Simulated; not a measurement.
# NaGeH (singlet): correlated methods under varied settings at distance Ge1–Na2 = 5.264 Å

Aim: run NaGeH (singlet) at one geometry under a spread of methods and options, and see what each costs and gives.

Program: an electronic-structure code, Gaussian basis. Level of theory: the settings change from run to run. These are calculated values, not measurements.

38 further runs of the same task are left out: 23 for a known fault of the program, 14 that didn't finish, 1 set aside as unsound or not needed. Runs told in other sessions of the task aren't counted.

### Step 1. The geometry

The geometry derives from a PBE0/def2-TZVP stationary point (not a proven minimum). One bond is set to the value named and the two fragments are kept rigid. No spin-orbit coupling is included. The filled d shell of Ge may be among the frozen orbitals whatever the setting's name suggests.

3 atoms, charge 0, spin multiplicity 1.

Atoms are counted from 1 here; the program's logs count them from 0.

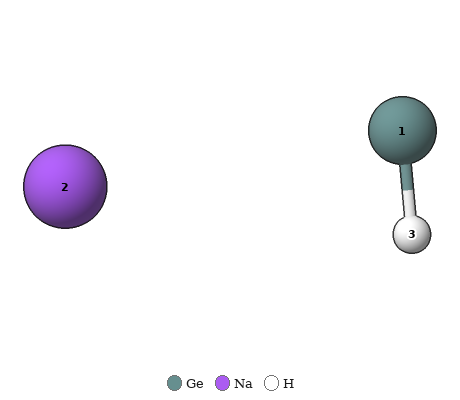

The structure; germanium teal, sodium purple, hydrogen white; atoms are numbered from 1 in the order of the file.

Geometry (Å):

```xyz
3
GeHNa
Ge    0.0000   -0.5612    1.7859
Na    0.0000   -0.4838   -3.4776
H     0.0000    1.0450    1.6917
```

### Step 2. CISD/cc-pVDZ

in.yaml

```yaml
crystal:
  periodic: [false, false, false]
  atoms:
    - {symbol: Ge, position_ang: [0.000000, -0.561222, 1.785854]}
    - {symbol: Na, position_ang: [0.000000, -0.483823, -3.477577]}
    - {symbol: H, position_ang: [0.000000, 1.045045, 1.691724]}
basis:
  gaussian: {orbitals: cc-pVDZ}
correlation: {active_space: {ras: {orbitals: [3, 0, 28], electrons: 6, max_holes: 2, max_particles: 2}, fixed_orbitals: true}}
```

Run with:

```bash
dft run in.yaml --threads 1 --pin off --events-out ev --progress --plain --max-ram 2393MiB
```

Output:

```text
Functional definition: HF
  name "HF"
  cite "Fock, Z. Phys. 61, 126 (1930) doi:10.1007/BF01340294"
  parent pbe
  exchange = exact_x
  correlation = 0
540 factors; integrals over basis functions are off by at most 1.1e-3 eV
mean field evaluation 1: about -60889.5992 eV, gradient 5.0e0 eV
mean field evaluation 2: about -60889.5985 eV, gradient 5.0e0 eV
mean field evaluation 4: about -60889.8098 eV, gradient 8.2e-1 eV
mean field evaluation 8: about -60889.8172 eV, gradient 1.8e-3 eV
mean field evaluation 16: about -60887.7197 eV, gradient 7.5e-1 eV
mean field evaluation 32: about -60888.5955 eV, gradient 5.8e-1 eV
mean field evaluation 64: about -60888.2830 eV, gradient 3.5e0 eV
mean field -60889.81719261 eV, -2237.6595092278 hartree, gradient 2.4e-6 eV, S^2 0.000000; 7 other end points of the search recorded, 0 dependent functions left out
reference -60889.81719261 eV, -2237.6595092278 hartree; 22, 22 occupied and 28, 28 virtual orbitals, 540 factors
state -60893.01262931 eV, -2237.7769393607 hartree
Total energy: -60893.01262931 eV, -2237.7769393607 hartree
```

Run time: 1.8 s. Hardware: 1 thread of INTEL XEON PLATINUM 8581C at 2.10GHz, shared host.

From the report: 5,335 determinants.

### Step 3. BCCD on RHF/6-31G

in.yaml

```yaml
crystal:
  periodic: [false, false, false]
  atoms:
    - {symbol: Ge, position_ang: [0.000000, -0.561222, 1.785854]}
    - {symbol: Na, position_ang: [0.000000, -0.483823, -3.477577]}
    - {symbol: H, position_ang: [0.000000, 1.045045, 1.691724]}
basis:
  gaussian: {orbitals: 6-31G, point_charges: [{charge: -0.50, position_ang: [4.508, -0.331, -0.189]}]}
magnetization: {spin_polarized: false}
correlation: {method: bccd, electrons: all}
output: {forces: true}
```

Launched as before.

Output, shortened:

```text
Functional definition: HF
  name "HF"
  cite "Fock, Z. Phys. 61, 126 (1930) doi:10.1007/BF01340294"
  parent pbe
[...]
414 factors; integrals over basis functions are off by at most 5.0e-4 eV
[...]
mean field -60881.10839480 eV, -2237.3394668114 hartree, gradient 1.6e-6 eV, S^2 0.000000; 7 other end points of the search recorded, 0 dependent functions left out; unrestricted orbitals would lower it
[...]
determinant -60881.10839480 eV, -2237.3394668114 hartree, with singles and doubles -60888.82172219 eV, -2237.6229263649 hartree
determinant -60879.40380527 eV, -2237.2768243015 hartree, with singles and doubles -60886.53752975 eV, -2237.5389838410 hartree
[...]
unrestricted determinant -60882.69066664 eV, -2237.3976142292 hartree, S^2 0.9892
reference -60881.10839480 eV, -2237.3394668114 hartree; 22, 22 occupied and 22, 22 virtual orbitals, 414 factors
second order -7.43743088 eV of doubles, -0.00000000 eV of singles
cycle   1  -6.98531839 eV  change    1.3e-1 eV  update   1.6e-1
[...]
cycle  30  -7.90198178 eV  change    4.9e-7 eV  update   2.2e-7
WARN: these amplitudes may be one of several solutions (largest doubles amplitude 0.66, level shift 1.51 eV)
[...]
Total energy: -60889.01037658 eV, -2237.6298592858 hartree
Atom 0 at     0.000000    -0.561222     1.785854 Å, force     0.037789    -0.412468    -0.105264 eV/Å
Atom 1 at     0.000000    -0.483823    -3.477577 Å, force     0.014671    -0.001396     0.123015 eV/Å
Atom 2 at     0.000000     1.045045     1.691724 Å, force     0.004909     0.414793    -0.025650 eV/Å
Dipole moment:     0.350033     0.037192     0.107807 e Å
```

It took 12 s on 1 thread of INTEL XEON PLATINUM 8581C at 2.10GHz, shared host.

From the report: correlation -7.9020 eV; largest double amplitude 0.66. The report flags that the cluster equations may have other roots.

### Step 4. CCSD on RHF/cc-pVTZ-DK

in.yaml

```yaml
crystal:
  periodic: [false, false, false]
  atoms:
    - {symbol: Ge, position_ang: [0.000000, -0.561222, 1.785854]}
    - {symbol: Na, position_ang: [0.000000, -0.483823, -3.477577]}
    - {symbol: H, position_ang: [0.000000, 1.045045, 1.691724]}
basis:
  gaussian: {orbitals: cc-pVTZ-DK}
magnetization: {spin_polarized: false}
correlation: {method: ccsd, electrons: outside_noble_gas}
```

Launched as before.

Output, shortened:

```text
Functional definition: HF
  name "HF"
  cite "Fock, Z. Phys. 61, 126 (1930) doi:10.1007/BF01340294"
  parent pbe
[...]
560 factors; integrals over basis functions are off by at most 1.6e-3 eV
[...]
mean field -61488.13727662 eV, -2259.6473667595 hartree, gradient 1.6e-6 eV, S^2 0.000000; 2 other end points of the search recorded, 0 dependent functions left out; unrestricted orbitals would lower it
unrestricted determinant -61489.66489952 eV, -2259.7035058656 hartree, S^2 0.9949
19 core orbitals not correlated: weight in the atoms' cores, before any rotation towards them, 1.000 or more for the frozen orbitals, at most 0.000 for the correlated occupied ones
reference -61488.13727662 eV, -2259.6473667595 hartree; 3, 3 occupied and 69, 69 virtual orbitals, 560 factors
second order -3.08660173 eV of doubles, -0.00000000 eV of singles
cycle   1  -3.42791083 eV  change   -5.6e-1 eV  update   1.3e-1
[...]
cycle  17  -3.99034067 eV  change    1.2e-6 eV  update   1.4e-6
WARN: these amplitudes may be one of several solutions (largest doubles amplitude 0.47, level shift 0.99 eV)
Total energy: -61492.12761729 eV, -2259.7940090744 hartree
Relativity: scalar
```

Wall time 5.5 s (1 thread of INTEL XEON PLATINUM 8581C at 2.10GHz, shared host).

From the report: correlation -3.9903 eV; T1 0.062; largest double amplitude 0.47. The report flags that the cluster equations may have other roots.

### Step 5. The runs in one table

 † marks a result that the program doubts.

```
                                      level         correlated  functions  energy (eV)   time
                               CISD/cc-pVDZ  outside noble gas         50  -60893.0126  1.8 s
BCCD on RHF/6-31G (beside a point charge) †                all         44  -60889.0104   12 s
                   CCSD on RHF/cc-pVTZ-DK †  outside noble gas         91  -61492.1276  5.5 s
```

### Step 6. Outcome

| quantity | value |
| --- | --- |
| runs | 3 |
| quickest | CISD/cc-pVDZ, 1.8 s |
| slowest | BCCD on RHF/6-31G (beside a point charge) †, 12 s |

**Reading.** Total energies in different bases, with other cores or another treatment of relativity can't be set against each other. «valence» and «outside noble gas» are the program's key words; the logs give how many orbitals each freezes, and for Ga to Kr the 3d shell needn't follow the word's plain sense. BCCD on RHF/6-31G (beside a point charge) † took 7 times as long as CISD/cc-pVDZ; the jobs differ in more than the method.

Hardware used for the timed runs behind this: one thread of Intel Xeon Platinum 8581C. The machines were shared with other jobs. The program was a development build.
